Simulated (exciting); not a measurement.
# Core excitons at the K L₂,₃ edge of KCaF3

Aim: the K L₂,₃ absorption edge of KCaF3 with the electron–hole interaction treated explicitly, and what each term of the kernel does.

Program: exciting sodium. Level of theory: X-ray absorption, core-level Bethe-Salpeter equation, exchange and statically screened direct term, Tamm-Dancoff, all-electron LAPW+lo LDA, spinor conduction states. Results are calculated unless marked as measured.

### 1. The starting structure

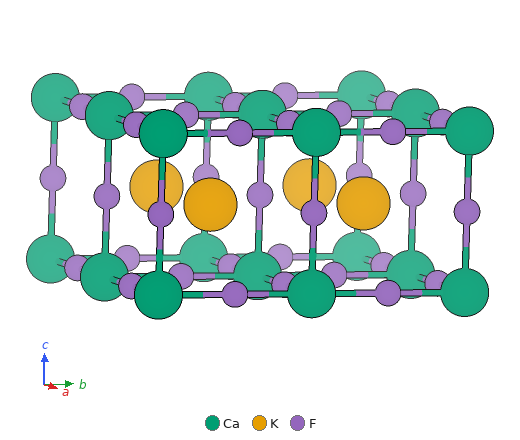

The cell as given, slightly off an axis (calcium teal, potassium orange, fluorine purple). 2×2×1 cells are drawn. Some periodic images of atoms are drawn too.

Structure file:

```cif
data_structure
_symmetry_space_group_name_H-M 'P 1'
_symmetry_Int_Tables_number 1
_cell_length_a 4.4817
_cell_length_b 4.4817
_cell_length_c 4.4817
_cell_angle_alpha 90.000
_cell_angle_beta 90.000
_cell_angle_gamma 90.000
_cell_volume 90.02
loop_
_atom_site_label
_atom_site_type_symbol
_atom_site_fract_x
_atom_site_fract_y
_atom_site_fract_z
_atom_site_occupancy
Ca1 Ca 0.00000 0.00000 0.00000 1
K2 K 0.50000 0.50000 0.50000 1
F3 F 0.50000 0.00000 0.00000 1
F4 F 0.00000 0.00000 0.50000 1
F5 F 0.00000 0.50000 0.00000 1
```

Differences between curves are given as r.m.s. difference over r.m.s. height.

### 2. The self-consistent potential

The species files are the program's own, with muffin-tin radii set in the input.

The input, input.xml:

```
<input>
  <title>KCaF3</title>
  <structure speciespath="." autormt="false" epslat="1.0e-5">
    <crystal>
      <basevect>8.4692347041 0.0000000000 0.0000000000</basevect>
      <basevect>0.0000000000 8.4692347041 0.0000000000</basevect>
      <basevect>0.0000000000 0.0000000000 8.4692347041</basevect>
    </crystal>
    <species speciesfile="Ca.xml" rmt="2.464">
      <atom coord="0.0000000000 0.0000000000 0.0000000000"/>
    </species>
    <species speciesfile="K.xml" rmt="2.464">
      <atom coord="0.5000000000 0.5000000000 0.5000000000"/>
    </species>
    <species speciesfile="F.xml" rmt="1.644">
      <atom coord="0.5000000000 0.0000000000 0.0000000000"/>
      <atom coord="0.0000000000 0.0000000000 0.5000000000"/>
      <atom coord="0.0000000000 0.5000000000 0.0000000000"/>
    </species>
  </structure>
  <groundstate do="fromscratch" xctype="LDA_PW" ngridk="2 2 2" rgkmax="7" gmaxvr="14" nempty="8" swidth="0.001" maxscl="100" epsengy="1e-5">
    <spin spinorb="true"/>
  </groundstate>
</input>
```

Command:

```bash
OMP_NUM_THREADS=1 mpirun -n 8 exciting
```

Log:

```text
EXCITING SODIUM started
********************************************************************************
* Ground-state run starting from atomic densities                              *
********************************************************************************
+ Starting initialization                                                      +
 Lattice vectors (cartesian) :
      8.4692347041      0.0000000000      0.0000000000
      0.0000000000      8.4692347041      0.0000000000
      0.0000000000      0.0000000000      8.4692347041
 Reciprocal lattice vectors (cartesian) :
      0.7418834791      0.0000000000      0.0000000000
      0.0000000000      0.7418834791      0.0000000000
      0.0000000000      0.0000000000      0.7418834791
 Unit cell volume                           :     607.4807288317
 Brillouin zone volume                      :       0.4083260615
 Species :    1 (Ca)
     parameters loaded from                 :    Ca.xml
     name                                   :    calcium
     nuclear charge                         :     -20.00000000
     electronic charge                      :      20.00000000
     atomic mass                            :   73057.72470000
     muffin-tin radius                      :       2.46400000
     # of radial points in muffin-tin       :     350
     atomic positions (lattice) :
       1 :   0.00000000  0.00000000  0.00000000
 Species :    2 (K)
     parameters loaded from                 :    K.xml
     name                                   :    potassium
     nuclear charge                         :     -19.00000000
     electronic charge                      :      19.00000000
     atomic mass                            :   71271.84085000
     muffin-tin radius                      :       2.46400000
     # of radial points in muffin-tin       :     350
     atomic positions (lattice) :
       1 :   0.50000000  0.50000000  0.50000000
 Species :    3 (F)
     parameters loaded from                 :    F.xml
     name                                   :    fluorine
     nuclear charge                         :      -9.00000000
     electronic charge                      :       9.00000000
     atomic mass                            :   34631.97043000
     muffin-tin radius                      :       1.64400000
     # of radial points in muffin-tin       :     250
     atomic positions (lattice) :
       1 :   0.50000000  0.00000000  0.00000000
       2 :   0.00000000  0.00000000  0.50000000
       3 :   0.00000000  0.50000000  0.00000000
 Total number of atoms per unit cell        :       5
 Spin treatment                             :    spin-polarised
 Spin-orbit coupling is included
 Global magnetic field (cartesian) :        0.00000000   0.00000000   0.00000000
 non-collinear magnetisation
 Number of Bravais lattice symmetries       :      48
 Number of crystal symmetries               :      48
 k-point grid                               :       2    2    2
 Total number of k-points                   :       4
 k-point set is reduced with crystal symmetries
 R^MT_min * |G+k|_max (rgkmax)              :       7.00000000
 Species with R^MT_min                      :       3 (F)
 Maximum |G+k| for APW functions            :       4.25790754
 Maximum |G| for potential and density      :      14.00000000
 G-vector grid sizes                        :      40    40    40
 Total number of G-vectors                  :   28257
 Maximum angular momentum used for
     APW functions                          :       8
     computing H and O matrix elements      :       8
     potential and density                  :       8
     inner part of muffin-tin               :       2
 Total nuclear charge                       :     -66.00000000
 Total electronic charge                    :      66.00000000
 Total core charge                          :      26.00000000
 Total valence charge                       :      40.00000000
 Number of empty states                     :       8
 Total number of valence states             :      58
 Maximum Hamiltonian size                   :     871
 Maximum number of plane-waves              :     840
 Total number of local-orbitals             :      31
 Exchange-correlation type                  :       3
     Perdew-Wang, Phys. Rev. B 45, 13244 (1992)
 Smearing scheme                            :    Gaussian
 Smearing width                             :       0.00100000
 Using multisecant Broyden potential mixing
+ Ending initialization                                                        +
********************************************************************************
* Groundstate module started                                                   *
********************************************************************************
 Output level for this task is set to normal
+ Self-consistent loop started                                                 +
 Density and potential initialised from atomic data
+ SCF iteration number :    1                                                  +
 Total energy                               :     -1585.66337316
 _______________________________________________________________
 Fermi energy                               :        -0.17739142
 Kinetic energy                             :      1581.88069321
 Coulomb energy                             :     -3070.83892453
 Exchange energy                            :       -91.59556974
 Correlation energy                         :        -5.10957210
 No external B-field energy in total energy
 DOS at Fermi energy (states/Ha/cell)       :         0.00000000
 Electron charges :
     core                                   :        26.00000000
     core leakage                           :         0.00000009
     valence                                :        40.00000000
     interstitial                           :         4.36742774
     charge in muffin-tin spheres :
                  atom     1    Ca          :        18.25960721
                  atom     2     K          :        17.54023084
                  atom     3     F          :         8.61091141
                  atom     4     F          :         8.61091141
                  atom     5     F          :         8.61091141
     total charge in muffin-tins            :        61.63257226
     total charge                           :        66.00000000
 Moments :
     interstitial                 :    -0.00000000    -0.00000000    -0.00000000
     moment in muffin-tin spheres :
         atom     1    Ca         :     0.00000000     0.00000000    -0.00000000
         atom     2     K         :     0.00000000     0.00000000     0.00000000
         atom     3     F         :     0.00000000     0.00000000    -0.00000000
         atom     4     F         :     0.00000000    -0.00000000     0.00000000
         atom     5     F         :     0.00000000     0.00000000     0.00000000
     total moment in muffin-tins  :     0.00000000    -0.00000000    -0.00000000
     total moment                 :    -0.00000000    -0.00000000    -0.00000000
 Estimated fundamental gap                  :         0.30855199
        valence-band maximum at    4      0.5000  0.5000  0.5000
     conduction-band minimum at    1      0.0000  0.0000  0.0000
[... further iterations ...]
| Convergence targets achieved. Performing final SCF iteration                 +
 Total energy                               :     -1577.83621518
 _______________________________________________________________
 Fermi energy                               :        -0.06073547
 Kinetic energy                             :      1585.12371336
 Coulomb energy                             :     -3066.95765930
 Exchange energy                            :       -90.92041325
 Correlation energy                         :        -5.08185600
 No external B-field energy in total energy
 DOS at Fermi energy (states/Ha/cell)       :         0.00000000
 Electron charges :
     core                                   :        26.00000000
     core leakage                           :         0.00000009
     valence                                :        40.00000000
     interstitial                           :         5.03620790
     charge in muffin-tin spheres :
                  atom     1    Ca          :        18.37351816
                  atom     2     K          :        17.61136323
                  atom     3     F          :         8.32630357
                  atom     4     F          :         8.32630357
                  atom     5     F          :         8.32630357
     total charge in muffin-tins            :        60.96379210
     total charge                           :        66.00000000
 Moments :
     interstitial                 :     0.00000000    -0.00000000    -0.00000000
     moment in muffin-tin spheres :
         atom     1    Ca         :     0.00000000     0.00000000    -0.00000000
         atom     2     K         :     0.00000000     0.00000000     0.00000000
         atom     3     F         :     0.00000000     0.00000000    -0.00000000
         atom     4     F         :     0.00000000    -0.00000000     0.00000000
         atom     5     F         :     0.00000000     0.00000000     0.00000000
     total moment in muffin-tins  :     0.00000000    -0.00000000    -0.00000000
     total moment                 :     0.00000000    -0.00000000    -0.00000000
 Estimated fundamental gap                  :         0.21273307
        valence-band maximum at    4      0.5000  0.5000  0.5000
     conduction-band minimum at    1      0.0000  0.0000  0.0000
+ Self-consistent loop stopped                                                 +
 STATE.OUT is written
********************************************************************************
* Groundstate module stopped                                                   *
********************************************************************************
 Total time spent (seconds)                 :        77.91
- CAUTION! Warnings have been written in file WARNING.OUT !                    -
| EXCITING SODIUM stopped                                                      =
```

The job ended after 80 s (8 MPI ranks of Arm Neoverse V1, shared host).

The warnings file holds hints only, no warning.

The mesh shows a gap of 5.79 eV. Core levels (Dirac, from the valence top):

```tsv
atom	level	energy (eV)
Ca	1s1/2	-3925.5
Ca	2s1/2	-401.0
Ca	2p1/2	-324.9
Ca	2p3/2	-321.2
K	1s1/2	-3502.2
K	2s1/2	-343.3
K	2p1/2	-273.0
K	2p3/2	-270.1
F	1s1/2	-646.4
```

### 3. A richer basis for the empty states

Each species file gets more local orbitals, built from u and its energy derivative at 0.15 Ha and u at 0.9 Ha.

input.xml is that of step 2.

The input, SPECIES.xml, added lines:

```
<lo l="L">  <!-- L = 0, 1, 2 -->
  <wf matchingOrder="0" trialEnergy="0.1500" searchE="false"/>
  <wf matchingOrder="1" trialEnergy="0.1500" searchE="false"/>
  <wf matchingOrder="0" trialEnergy="0.9000" searchE="false"/>
</lo>
```

Command:

```bash
OMP_NUM_THREADS=1 mpirun -n 8 exciting
```

Log:

```text
EXCITING SODIUM started
********************************************************************************
* Ground-state run starting from atomic densities                              *
********************************************************************************
+ Starting initialization                                                      +
[... lattice and species ...]
 Spin treatment                             :    spin-polarised
 Spin-orbit coupling is included
[...]
+ Self-consistent loop stopped                                                 +
 STATE.OUT is written
********************************************************************************
* Groundstate module stopped                                                   *
********************************************************************************
 Total time spent (seconds)                 :        87.29
- CAUTION! Warnings have been written in file WARNING.OUT !                    -
| EXCITING SODIUM stopped                                                      =
[key lines of the parts left out:]
Total energy                               :     -1577.83815455
Fermi energy                               :        -0.06040072
```

Run time: 88 s. Hardware: 8 MPI ranks.

Against the first ground state the total energy moves by -11 meV an atom and the gap by -0.01 eV.

(Continued in part 2 of 3.)

[Banner, clock and machine lines of the logs are left out without a mark of their own.]

[Logs are printed without paths, hosts, clocks, repeated set-up lines and the standing remarks that a program may print on its own settings, such as how far it seeks lower states.]

[Hosts, paths, dates, database ids (printed as entryN), source tags and the programs' standing remarks are cut or masked in the printed files.]
